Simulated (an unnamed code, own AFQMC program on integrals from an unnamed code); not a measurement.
**Ge₂ (triplet): AFQMC on the coupled-cluster ladder at distance Ge1–Ge2 = 2.913 Å, cc-pVDZ**

How near does AFQMC come to the top of the ladder for Ge₂ (triplet)?

The runs use the unnamed code, Gaussian basis, and an in-house AFQMC program on its integrals; all values are calculated; cc-pVDZ, frozen cores.

To be run: PBE (unrestricted); r2SCAN (unrestricted); PBE0 (unrestricted); B3LYP (unrestricted); wB97M-V (unrestricted); B2PLYP (unrestricted); CCSD(T) on UHF; Phaseless AFQMC, CISD trial on UHF; Phaseless AFQMC, single-determinant trial on UHF; Free-projection AFQMC, CISD trial on UHF.

8 further runs of the same task are left out: 8 that didn't finish.

### Step 1. The geometry

The geometry derives from a PBE0/def2-TZVP stationary point (not a proven minimum). One bond is set to the value named and the two fragments are kept rigid. No spin-orbit coupling is included. The filled d shell of Ge may be among the frozen orbitals whatever the setting's name suggests; the logs give the count.

2 atoms, charge 0, spin multiplicity 3.

Atoms are counted from 1 here; the program's logs count them from 0.

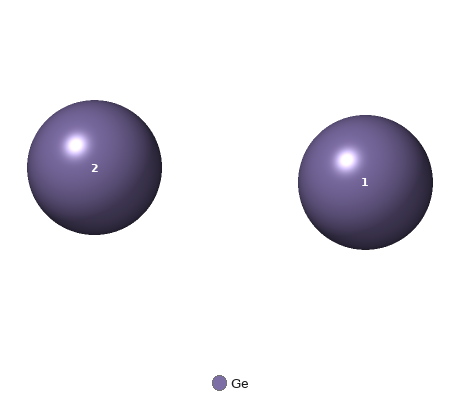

The geometry (germanium purple); atoms are numbered from 1 in the order of the file.

### Step 2. PBE (unrestricted)

Input file in.yaml:

```yaml
crystal:
  periodic: [false, false, false]
  atoms:
    - {symbol: Ge, position_ang: [0.000000, 0.000000, 0.000000]}
    - {symbol: Ge, position_ang: [0.000000, 0.000000, 2.913000]}
basis:
  gaussian: {orbitals: cc-pVDZ}
magnetization: {spin_polarized: true, initial_magnetization: 2}
hamiltonian: {xc: {name: PBE}}
output: {orbitals: {seedname: orbitals}}
```

On the command line:

```bash
$ dft run in.yaml --threads 1 --pin off --events-out ev --progress --plain --max-ram 1382MiB
```

The program printed:

```text
Functional definition: PBE
  name "PBE"
  cite "Perdew, Burke & Ernzerhof, Phys. Rev. Lett. 77, 3865 (1996) doi:10.1103/PhysRevLett.77.3865"
  parent pbe
  parameter kappa = 0.804
  parameter beta = 0.06672455060314922
  exchange = pbe_x(kappa = kappa, mu = beta*pi^2/3)
  correlation = pbe_c(beta = beta)
658 factors; integrals over basis functions are off by at most 1.1e-3 eV
mean field evaluation 1: about -113015.2056 eV, gradient 4.3e0 eV
mean field evaluation 2: about -113015.3099 eV, gradient 1.8e0 eV
mean field evaluation 4: about -113015.3380 eV, gradient 5.7e-2 eV
mean field evaluation 8: about -113015.3359 eV, gradient 1.2e-3 eV
mean field evaluation 16: about -113014.0417 eV, gradient 1.4e0 eV
mean field evaluation 32: about -113012.1113 eV, gradient 3.2e0 eV
mean field evaluation 64: about -113014.6989 eV, gradient 2.4e0 eV
mean field -113015.33592731 eV, -4153.2369907825 hartree, gradient 9.8e-6 eV, S^2 2.002153; 6 other end points of the search recorded, 0 dependent functions left out
reference -113015.33595730 eV, -4153.2369918848 hartree; 33, 31 occupied and 21, 23 virtual orbitals, 658 factors
Total energy: -113015.33595730 eV, -4153.2369918848 hartree
```

Wall time 5.5 s (1 thread of Intel Xeon Platinum 8259CL at 2.50GHz (Skylake/Cascade Lake), shared host).

From the report: ⟨S²⟩ of the determinant 2.002 (pure triplet: 2.00).

### Step 3. r2SCAN (unrestricted)

in.yaml, as its differences from that of step 2:

```diff
@@ -8,3 +8,2 @@
 magnetization: {spin_polarized: true, initial_magnetization: 2}
-hamiltonian: {xc: {name: PBE}}
-output: {orbitals: {seedname: orbitals}}
+hamiltonian: {xc: {name: r2SCAN}}
```

Launched as before.

The program printed, cut to the lines that bear on the results:

```text
Functional definition: r2SCAN
  name "r2SCAN"
  cite "Furness, Kaplan, Ning, Perdew & Sun, J. Phys. Chem. Lett. 11, 8208 (2020) doi:10.1021/acs.jpclett.0c02405"
  cite "Furness, Kaplan, Ning, Perdew & Sun, J. Phys. Chem. Lett. 11, 9248 (2020) doi:10.1021/acs.jpclett.0c03077"
  parent r2scan
[...]
658 factors; integrals over basis functions are off by at most 1.1e-3 eV
[...]
mean field -113031.39811911 eV, -4153.8272654438 hartree, gradient 1.5e-5 eV, S^2 2.006015; 16 other end points of the search recorded, 0 dependent functions left out
reference -113031.39812886 eV, -4153.8272658022 hartree; 33, 31 occupied and 21, 23 virtual orbitals, 658 factors
Total energy: -113031.39812886 eV, -4153.8272658022 hartree
```

Run time: 26 s. Hardware: 1 thread of Intel Xeon Platinum 8259CL at 2.50GHz (Skylake/Cascade Lake), shared host.

From the report: ⟨S²⟩ of the determinant 2.006 (pure triplet: 2.00).

### Step 4. PBE0 (unrestricted)

in.yaml, as its differences from that of step 3:

```diff
@@ -8,2 +8,3 @@
 magnetization: {spin_polarized: true, initial_magnetization: 2}
-hamiltonian: {xc: {name: r2SCAN}}
+hamiltonian: {xc: {name: PBE0}}
+output: {orbitals: {seedname: orbitals}}
```

The command is unchanged.

The program printed:

```text
Functional definition: PBE0
  name "PBE0"
  cite "Adamo & Barone, J. Chem. Phys. 110, 6158 (1999) doi:10.1063/1.478522"
  cite "Perdew, Burke & Ernzerhof, Phys. Rev. Lett. 77, 3865 (1996) doi:10.1103/PhysRevLett.77.3865"
  parent pbe
  parameter a = 0.25
  parameter kappa = 0.804
  parameter beta = 0.06672455060314922
  exchange = (1 - a)*pbe_x(kappa = kappa, mu = beta*pi^2/3) + a*exact_x
  correlation = pbe_c(beta = beta)
658 factors; integrals over basis functions are off by at most 1.1e-3 eV
mean field evaluation 1: about -113017.7452 eV, gradient 2.6e0 eV
mean field evaluation 2: about -113017.8061 eV, gradient 8.8e-1 eV
mean field evaluation 4: about -113017.8148 eV, gradient 4.5e-2 eV
mean field evaluation 8: about -113017.8134 eV, gradient 1.9e-3 eV
mean field evaluation 16: about -113017.8134 eV, gradient 1.6e-5 eV
mean field -113017.81342913 eV, -4153.3280372953 hartree, gradient 2.4e-6 eV, S^2 2.003011; 3 other end points of the search recorded, 0 dependent functions left out
reference -113017.81345176 eV, -4153.3280381267 hartree; 33, 31 occupied and 21, 23 virtual orbitals, 658 factors
Total energy: -113017.81345176 eV, -4153.3280381267 hartree
```

Run time: 3.7 s. Hardware: 1 thread of Intel Xeon Platinum 8259CL at 2.50GHz (Skylake/Cascade Lake), shared host.

From the report: ⟨S²⟩ of the determinant 2.003 (pure triplet: 2.00).

### Step 5. B3LYP (unrestricted)

in.yaml, as its differences from that of step 4:

```diff
@@ -8,3 +8,2 @@
 magnetization: {spin_polarized: true, initial_magnetization: 2}
-hamiltonian: {xc: {name: PBE0}}
-output: {orbitals: {seedname: orbitals}}
+hamiltonian: {xc: {name: B3LYP}}
```

Launched as before.

The program printed, cut to the lines that bear on the results:

```text
Functional definition: B3LYP
  name "B3LYP"
  cite "Stephens, Devlin, Chabalowski & Frisch, J. Phys. Chem. 98, 11623 (1994) doi:10.1021/j100096a001"
  cite "Becke, Phys. Rev. A 38, 3098 (1988) doi:10.1103/PhysRevA.38.3098"
  cite "Lee, Yang & Parr, Phys. Rev. B 37, 785 (1988) doi:10.1103/PhysRevB.37.785"
  cite "Vosko, Wilk & Nusair, Can. J. Phys. 58, 1200 (1980) doi:10.1139/p80-159"
[...]
658 factors; integrals over basis functions are off by at most 1.1e-3 eV
[...]
mean field -113034.79369618 eV, -4153.9520505997 hartree, gradient 1.2e-5 eV, S^2 2.001700; 6 other end points of the search recorded, 0 dependent functions left out
reference -113034.79389392 eV, -4153.9520578663 hartree; 33, 31 occupied and 21, 23 virtual orbitals, 658 factors
Total energy: -113034.79389392 eV, -4153.9520578663 hartree
```

Wall time 6.5 s (1 thread of Intel Xeon Platinum 8259CL at 2.50GHz (Skylake/Cascade Lake), shared host).

From the report: ⟨S²⟩ of the determinant 2.002 (pure triplet: 2.00).

### Step 6. wB97M-V (unrestricted)

in.yaml, as its differences from that of step 5:

```diff
@@ -8,2 +8,3 @@
 magnetization: {spin_polarized: true, initial_magnetization: 2}
-hamiltonian: {xc: {name: B3LYP}}
+hamiltonian: {xc: {name: wB97M-V}}
+output: {orbitals: {seedname: orbitals}}
```

Launched as before.

The program printed, cut to the lines that bear on the results:

```text
Functional definition: wB97M-V
  name "wB97M-V"
  cite "Mardirossian & Head-Gordon, J. Chem. Phys. 144, 214110 (2016) doi:10.1063/1.4952647"
  cite "Becke, J. Chem. Phys. 107, 8554 (1997) doi:10.1063/1.475007"
  cite "Vydrov & Van Voorhis, J. Chem. Phys. 133, 244103 (2010) doi:10.1063/1.3521275"
  # Of w^i u^j: cxij and so on, Table III.
[...]
  gx(w, u) = 1 - cx + cx01*u + cx10*w
  gss(w, u) = css00 + css04*u^4 + css10*w + css20*w^2 + css43*w^4*u^3
  gos(w, u) = cos00 + cos10*w + (cos20 + cos21*u)*w^2 + (cos60 + cos61*u)*w^6
[...]
      + integral(e_c_pw_mod_opposite_spin*gos(b97_w_opposite, b97_u_opposite)) + vv10(b, c)
658 factors; integrals over basis functions are off by at most 1.1e-3 eV
163 factors; integrals over basis functions are off by at most 3.3e-6 eV
[...]
mean field -113025.68287918 eV, -4153.6172342505 hartree, gradient 1.3e-5 eV, S^2 2.002798; 7 other end points of the search recorded, 0 dependent functions left out
reference -113025.68290765 eV, -4153.6172352965 hartree; 33, 31 occupied and 21, 23 virtual orbitals, 658 factors
Total energy: -113025.68290765 eV, -4153.6172352965 hartree
```

Wall time 19 s (1 thread of Intel Xeon Platinum 8259CL at 2.50GHz (Skylake/Cascade Lake), shared host); peak memory 0.29 GiB.

From the report: ⟨S²⟩ of the determinant 2.003 (pure triplet: 2.00).

### Step 7. B2PLYP (unrestricted)

in.yaml, as its differences from that of step 6:

```diff
@@ -8,3 +8,3 @@
 magnetization: {spin_polarized: true, initial_magnetization: 2}
-hamiltonian: {xc: {name: wB97M-V}}
-output: {orbitals: {seedname: orbitals}}
+hamiltonian: {xc: {name: B2PLYP}}
+correlation: {electrons: outside_noble_gas}
```

Same command.

The program printed, cut to the lines that bear on the results:

```text
Functional definition: B2PLYP
  name "B2PLYP"
  cite "Grimme, J. Chem. Phys. 124, 034108 (2006) doi:10.1063/1.2148954"
  cite "Becke, Phys. Rev. A 38, 3098 (1988) doi:10.1103/PhysRevA.38.3098"
  cite "Lee, Yang & Parr, Phys. Rev. B 37, 785 (1988) doi:10.1103/PhysRevB.37.785"
[...]
658 factors; integrals over basis functions are off by at most 1.1e-3 eV
[...]
mean field -113008.20540347 eV, -4152.9749488648 hartree, gradient 5.0e-6 eV, S^2 2.005179; 8 other end points of the search recorded, 0 dependent functions left out
28 core orbitals not correlated: weight in the atoms' cores, before any rotation towards them, 1.000 or more for the frozen orbitals, at most 0.000 for the correlated occupied ones
reference -113008.20552636 eV, -4152.9749533809 hartree; 5, 3 occupied and 21, 23 virtual orbitals, 658 factors
second order -4.53185540 eV of doubles, -0.00000000 eV of singles
Total energy: -113009.42912732 eV, -4153.0199198867 hartree
```

It took 9 s on 1 thread of Intel Xeon Platinum 8259CL at 2.50GHz (Skylake/Cascade Lake), shared host.

From the report: ⟨S²⟩ of the determinant 2.005 (pure triplet: 2.00).

(Continued in part 2 of 2.)
